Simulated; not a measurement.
## C2H7ClSi2: molecular dynamics (part 1 of 2)

The run: molecular dynamics of C2H7ClSi2. Method and program: RKS revPBE-d4/def2-SVP.

The geometry comes from this level: PBE0-D4/def2-TZVP. Figures and captions count atoms from 1; the log counts them from 0 in places.

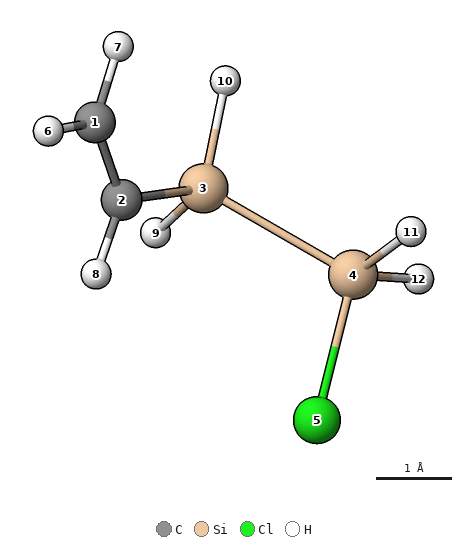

*The starting structure (ball-and-stick view, seen at a tilt; atoms are numbered from 1 in the order of the input).*

Bond lengths as drawn: Cl–Si 2.07 Å, C–C 1.33 Å, C–H 1.09 Å, C–Si 1.86 Å, H–Si 1.49 Å and Si–Si 2.34 Å.

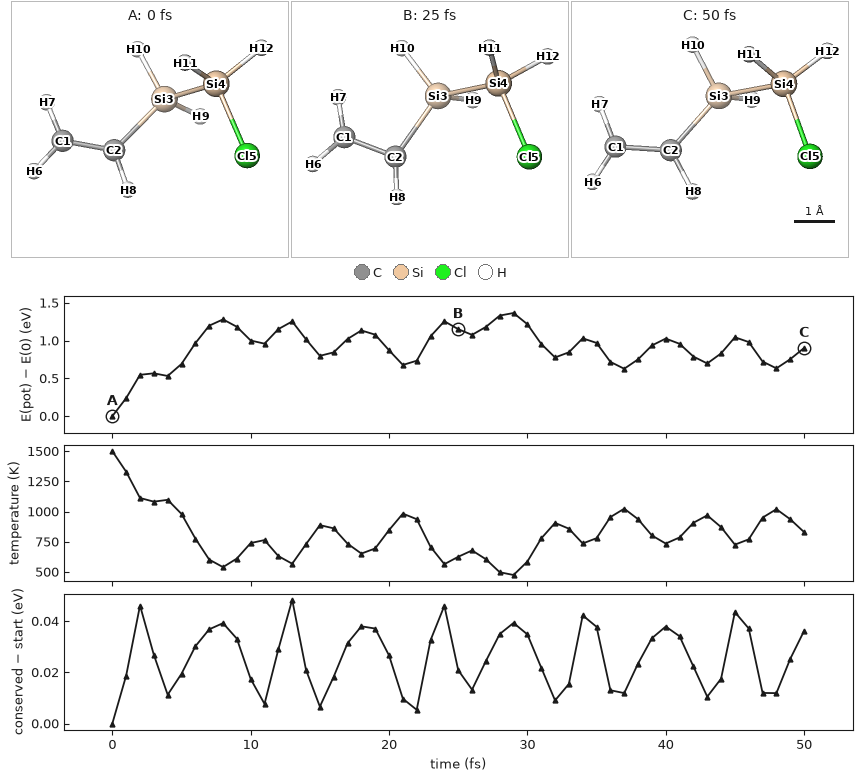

*Frames of the molecular dynamics (ball-and-stick, seen at a tilt) above the curves, on which the letters mark them.*

The trajectory kept here has 51 frames over 50 fs. The temperature starts at 1500 K, ranges from 474 to 1500 K and averages 797 K over the second half. The potential energy ends 0.902 eV above its first value. The conserved quantity stays within 0.048 eV. After an unweighted best fit of the last frame on the first, the root-mean-square displacement is 0.34 Å, and H10 has moved furthest (0.66 Å).

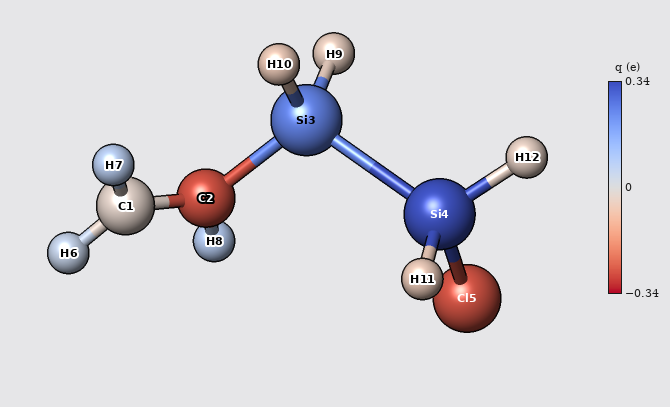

*Mulliken charges, as the colour of each atom (ball-and-stick view, seen at a tilt; atoms are numbered from 1 in the order of the input).*

By element: C −0.27 to −0.03, Si +0.25 to +0.32, Cl −0.27 and H −0.06 to +0.08 e.

The input and output of the run follow.

### The input
```yaml
crystal:
  periodic: [false, false, false]
  atoms:
    - {symbol: C, position_ang: [-0.950390, 1.755099, 1.235733]}
    - {symbol: C, position_ang: [-0.704451, 1.148151, 0.077754]}
    - {symbol: Si, position_ang: [0.890147, 0.269143, -0.295268]}
    - {symbol: Si, position_ang: [0.468393, -2.015188, -0.593542]}
    - {symbol: Cl, position_ang: [-0.977506, -2.200304, -2.062905]}
    - {symbol: H, position_ang: [-1.898941, 2.244033, 1.439615]}
    - {symbol: H, position_ang: [-0.212118, 1.792221, 2.031829]}
    - {symbol: H, position_ang: [-1.484967, 1.141823, -0.681129]}
    - {symbol: H, position_ang: [1.511695, 0.779239, -1.548638]}
    - {symbol: H, position_ang: [1.839441, 0.458045, 0.837170]}
    - {symbol: H, position_ang: [-0.066932, -2.651678, 0.637243]}
    - {symbol: H, position_ang: [1.662731, -2.775788, -1.043763]}
basis:
  gaussian: {orbitals: def2-SVP}
hamiltonian: {xc: {name: revPBE}, dispersion: d4}
md: {timestep: 1 fs, n_steps: 50, ensemble: nve, temperature: 1500, initial_velocities: maxwell_boltzmann, seed: 155}
```

Run as:
```bash
dft run in.yaml --threads 4 --pin off --events-out ev --progress --plain --max-ram 10444MiB
```

### Output
```
Functional definition: revPBE
  name "revPBE"
  cite "Zhang & Yang, Phys. Rev. Lett. 80, 890 (1998) doi:10.1103/PhysRevLett.80.890"
  cite "Perdew, Burke & Ernzerhof, Phys. Rev. Lett. 77, 3865 (1996) doi:10.1103/PhysRevLett.77.3865"
  parameter kappa = 1.245
  parameter beta = 0.06672455060314922
  exchange = pbe_x(kappa = kappa, mu = beta*pi^2/3)
  correlation = pbe_c(beta = beta)
1309 factors; their error is unknown
mean field evaluation 1: about -30443.1504 eV, gradient 4.8e1 eV
mean field evaluation 2: about -30431.7166 eV, gradient 7.8e1 eV
mean field evaluation 4: about -30449.6995 eV, gradient 6.7e0 eV
mean field evaluation 8: about -30449.8335 eV, gradient 1.3e-1 eV
mean field evaluation 16: about -30449.7359 eV, gradient 2.7e-4 eV
mean field -30449.73594161 eV, -1119.0071562820 hartree, gradient 4.1e-5 eV, S^2 0.000000; 0 other end points of the search recorded, 0 dependent functions left out
the calculation of the forces begins
reference -30449.73599087 eV, -1119.0071580922 hartree; 32, 32 occupied and 85, 85 virtual orbitals, 1309 factors
md step     0: t =     0.00 fs  T =  1500.0 K  F+E_penalty+E_count = -30450.57512844 eV  E_kin = 1.938900 eV  conserved = -30448.63622845 eV  (29 SCF iters)
these checks for a lower state are left out or cut short: starts, cluster_reference, orbital_swaps, neighbouring_geometries, increment
1309 factors; their error is unknown
mean field -30449.49215368 eV, -1118.9981972405 hartree, gradient 9.4e-6 eV, S^2 0.000000; 0 other end points of the search recorded, 0 dependent functions left out
the calculation of the forces begins
reference -30449.49220263 eV, -1118.9981990396 hartree; 32, 32 occupied and 85, 85 virtual orbitals, 1309 factors
md step     1: t =     1.00 fs  T =  1329.7 K  F+E_penalty+E_count = -30450.33621316 eV  E_kin = 1.718716 eV  conserved = -30448.61749694 eV  (30 SCF iters, 5 dispersion substeps)
[... from here on the SCF iterations and repeated set-up lines of each step are left out, up to the last step ...]
md step     2: t =     2.00 fs  T =  1112.4 K  F+E_penalty+E_count = -30450.02796876 eV  E_kin = 1.437844 eV  conserved = -30448.59012509 eV  (30 SCF iters, 5 dispersion substeps)
md step     3: t =     3.00 fs  T =  1082.0 K  F+E_penalty+E_count = -30450.00804749 eV  E_kin = 1.398641 eV  conserved = -30448.60940670 eV  (31 SCF iters, 5 dispersion substeps)
md step     4: t =     4.00 fs  T =  1097.2 K  F+E_penalty+E_count = -30450.04319885 eV  E_kin = 1.418223 eV  conserved = -30448.62497618 eV  (31 SCF iters, 5 dispersion substeps)
md step     5: t =     5.00 fs  T =   980.2 K  F+E_penalty+E_count = -30449.88381244 eV  E_kin = 1.267019 eV  conserved = -30448.61679380 eV  (31 SCF iters, 5 dispersion substeps)
md step     6: t =     6.00 fs  T =   776.4 K  F+E_penalty+E_count = -30449.60968606 eV  E_kin = 1.003614 eV  conserved = -30448.60607222 eV  (31 SCF iters, 5 dispersion substeps)
md step     7: t =     7.00 fs  T =   602.1 K  F+E_penalty+E_count = -30449.37769377 eV  E_kin = 0.778254 eV  conserved = -30448.59943943 eV  (31 SCF iters, 5 dispersion substeps)
md step     8: t =     8.00 fs  T =   539.4 K  F+E_penalty+E_count = -30449.29421817 eV  E_kin = 0.697207 eV  conserved = -30448.59701087 eV  (31 SCF iters, 5 dispersion substeps)
md step     9: t =     9.00 fs  T =   610.7 K  F+E_penalty+E_count = -30449.39243594 eV  E_kin = 0.789350 eV  conserved = -30448.60308559 eV  (31 SCF iters, 5 dispersion substeps)
md step    10: t =    10.00 fs  T =   738.9 K  F+E_penalty+E_count = -30449.57387623 eV  E_kin = 0.955053 eV  conserved = -30448.61882333 eV  (31 SCF iters, 5 dispersion substeps)
md step    11: t =    11.00 fs  T =   763.6 K  F+E_penalty+E_count = -30449.61561726 eV  E_kin = 0.987055 eV  conserved = -30448.62856249 eV  (31 SCF iters, 5 dispersion substeps)
md step    12: t =    12.00 fs  T =   630.9 K  F+E_penalty+E_count = -30449.42280063 eV  E_kin = 0.815551 eV  conserved = -30448.60724927 eV  (31 SCF iters, 5 dispersion substeps)
md step    13: t =    13.00 fs  T =   567.6 K  F+E_penalty+E_count = -30449.32154455 eV  E_kin = 0.733670 eV  conserved = -30448.58787477 eV  (31 SCF iters, 5 dispersion substeps)
md step    14: t =    14.00 fs  T =   729.9 K  F+E_penalty+E_count = -30449.55872012 eV  E_kin = 0.943423 eV  conserved = -30448.61529674 eV  (31 SCF iters, 5 dispersion substeps)
md step    15: t =    15.00 fs  T =   887.5 K  F+E_penalty+E_count = -30449.77685034 eV  E_kin = 1.147242 eV  conserved = -30448.62960820 eV  (31 SCF iters, 5 dispersion substeps)
md step    16: t =    16.00 fs  T =   860.9 K  F+E_penalty+E_count = -30449.73070292 eV  E_kin = 1.112762 eV  conserved = -30448.61794069 eV  (31 SCF iters, 5 dispersion substeps)
md step    17: t =    17.00 fs  T =   733.9 K  F+E_penalty+E_count = -30449.55352088 eV  E_kin = 0.948673 eV  conserved = -30448.60484776 eV  (31 SCF iters, 5 dispersion substeps)
md step    18: t =    18.00 fs  T =   651.7 K  F+E_penalty+E_count = -30449.44065683 eV  E_kin = 0.842399 eV  conserved = -30448.59825814 eV  (29 SCF iters, 5 dispersion substeps)
md step    19: t =    19.00 fs  T =   694.3 K  F+E_penalty+E_count = -30449.49660863 eV  E_kin = 0.897480 eV  conserved = -30448.59912857 eV  (31 SCF iters, 5 dispersion substeps)
md step    20: t =    20.00 fs  T =   846.2 K  F+E_penalty+E_count = -30449.70340901 eV  E_kin = 1.093780 eV  conserved = -30448.60962870 eV  (31 SCF iters, 5 dispersion substeps)
md step    21: t =    21.00 fs  T =   983.1 K  F+E_penalty+E_count = -30449.89725454 eV  E_kin = 1.270722 eV  conserved = -30448.62653233 eV  (30 SCF iters, 5 dispersion substeps)
md step    22: t =    22.00 fs  T =   936.6 K  F+E_penalty+E_count = -30449.84151026 eV  E_kin = 1.210640 eV  conserved = -30448.63087014 eV  (30 SCF iters, 5 dispersion substeps)
md step    23: t =    23.00 fs  T =   707.6 K  F+E_penalty+E_count = -30449.51834676 eV  E_kin = 0.914672 eV  conserved = -30448.60367470 eV  (31 SCF iters, 5 dispersion substeps)
md step    24: t =    24.00 fs  T =   564.0 K  F+E_penalty+E_count = -30449.31922705 eV  E_kin = 0.729004 eV  conserved = -30448.59022263 eV  (31 SCF iters, 5 dispersion substeps)
md step    25: t =    25.00 fs  T =   625.1 K  F+E_penalty+E_count = -30449.42341346 eV  E_kin = 0.808030 eV  conserved = -30448.61538378 eV  (30 SCF iters, 5 dispersion substeps)
md step    26: t =    26.00 fs  T =   677.8 K  F+E_penalty+E_count = -30449.49909482 eV  E_kin = 0.876107 eV  conserved = -30448.62298825 eV  (30 SCF iters, 5 dispersion substeps)
md step    27: t =    27.00 fs  T =   605.0 K  F+E_penalty+E_count = -30449.39380206 eV  E_kin = 0.781967 eV  conserved = -30448.61183535 eV  (31 SCF iters, 5 dispersion substeps)
md step    28: t =    28.00 fs  T =   497.2 K  F+E_penalty+E_count = -30449.24399006 eV  E_kin = 0.642718 eV  conserved = -30448.60127190 eV  (31 SCF iters, 5 dispersion substeps)
md step    29: t =    29.00 fs  T =   474.2 K  F+E_penalty+E_count = -30449.20982935 eV  E_kin = 0.612897 eV  conserved = -30448.59693266 eV  (31 SCF iters, 5 dispersion substeps)
md step    30: t =    30.00 fs  T =   585.7 K  F+E_penalty+E_count = -30449.35848452 eV  E_kin = 0.757068 eV  conserved = -30448.60141687 eV  (31 SCF iters, 5 dispersion substeps)
md step    31: t =    31.00 fs  T =   777.2 K  F+E_penalty+E_count = -30449.61902191 eV  E_kin = 1.004642 eV  conserved = -30448.61437943 eV  (31 SCF iters, 5 dispersion substeps)
md step    32: t =    32.00 fs  T =   906.0 K  F+E_penalty+E_count = -30449.79830061 eV  E_kin = 1.171095 eV  conserved = -30448.62720531 eV  (31 SCF iters, 5 dispersion substeps)
md step    33: t =    33.00 fs  T =   858.0 K  F+E_penalty+E_count = -30449.72983476 eV  E_kin = 1.109072 eV  conserved = -30448.62076310 eV  (31 SCF iters, 5 dispersion substeps)
md step    34: t =    34.00 fs  T =   735.5 K  F+E_penalty+E_count = -30449.54472137 eV  E_kin = 0.950733 eV  conserved = -30448.59398807 eV  (31 SCF iters, 5 dispersion substeps)
md step    35: t =    35.00 fs  T =   779.3 K  F+E_penalty+E_count = -30449.60578909 eV  E_kin = 1.007341 eV  conserved = -30448.59844768 eV  (31 SCF iters, 5 dispersion substeps)
md step    36: t =    36.00 fs  T =   954.0 K  F+E_penalty+E_count = -30449.85633911 eV  E_kin = 1.233112 eV  conserved = -30448.62322677 eV  (31 SCF iters, 5 dispersion substeps)
md step    37: t =    37.00 fs  T =  1023.9 K  F+E_penalty+E_count = -30449.94781580 eV  E_kin = 1.323470 eV  conserved = -30448.62434530 eV  (30 SCF iters, 5 dispersion substeps)
md step    38: t =    38.00 fs  T =   936.6 K  F+E_penalty+E_count = -30449.82343616 eV  E_kin = 1.210655 eV  conserved = -30448.61278101 eV  (31 SCF iters, 5 dispersion substeps)
md step    39: t =    39.00 fs  T =   801.9 K  F+E_penalty+E_count = -30449.63948301 eV  E_kin = 1.036576 eV  conserved = -30448.60290727 eV  (31 SCF iters, 5 dispersion substeps)
md step    40: t =    40.00 fs  T =   734.8 K  F+E_penalty+E_count = -30449.54809141 eV  E_kin = 0.949754 eV  conserved = -30448.59833748 eV  (31 SCF iters, 5 dispersion substeps)
md step    41: t =    41.00 fs  T =   785.4 K  F+E_penalty+E_count = -30449.61740583 eV  E_kin = 1.015271 eV  conserved = -30448.60213480 eV  (31 SCF iters, 5 dispersion substeps)
md step    42: t =    42.00 fs  T =   906.7 K  F+E_penalty+E_count = -30449.78592178 eV  E_kin = 1.171979 eV  conserved = -30448.61394285 eV  (30 SCF iters, 5 dispersion substeps)
md step    43: t =    43.00 fs  T =   968.6 K  F+E_penalty+E_count = -30449.87773795 eV  E_kin = 1.251999 eV  conserved = -30448.62573857 eV  (30 SCF iters, 5 dispersion substeps)
md step    44: t =    44.00 fs  T =   871.0 K  F+E_penalty+E_count = -30449.74456886 eV  E_kin = 1.125837 eV  conserved = -30448.61873169 eV  (31 SCF iters, 5 dispersion substeps)
md step    45: t =    45.00 fs  T =   725.8 K  F+E_penalty+E_count = -30449.53082158 eV  E_kin = 0.938109 eV  conserved = -30448.59271296 eV  (31 SCF iters, 5 dispersion substeps)
md step    46: t =    46.00 fs  T =   769.9 K  F+E_penalty+E_count = -30449.59420994 eV  E_kin = 0.995117 eV  conserved = -30448.59909252 eV  (31 SCF iters, 5 dispersion substeps)
md step    47: t =    47.00 fs  T =   949.7 K  F+E_penalty+E_count = -30449.85188058 eV  E_kin = 1.227605 eV  conserved = -30448.62427532 eV  (31 SCF iters, 5 dispersion substeps)
md step    48: t =    48.00 fs  T =  1019.6 K  F+E_penalty+E_count = -30449.94228003 eV  E_kin = 1.317924 eV  conserved = -30448.62435650 eV  (31 SCF iters, 5 dispersion substeps)
```

Run time: the run behind this (12 atoms in its input) took 64 s of wall time on 4 threads of Arm Neoverse V1. The host was shared, so the time is rough. The program was a development build.
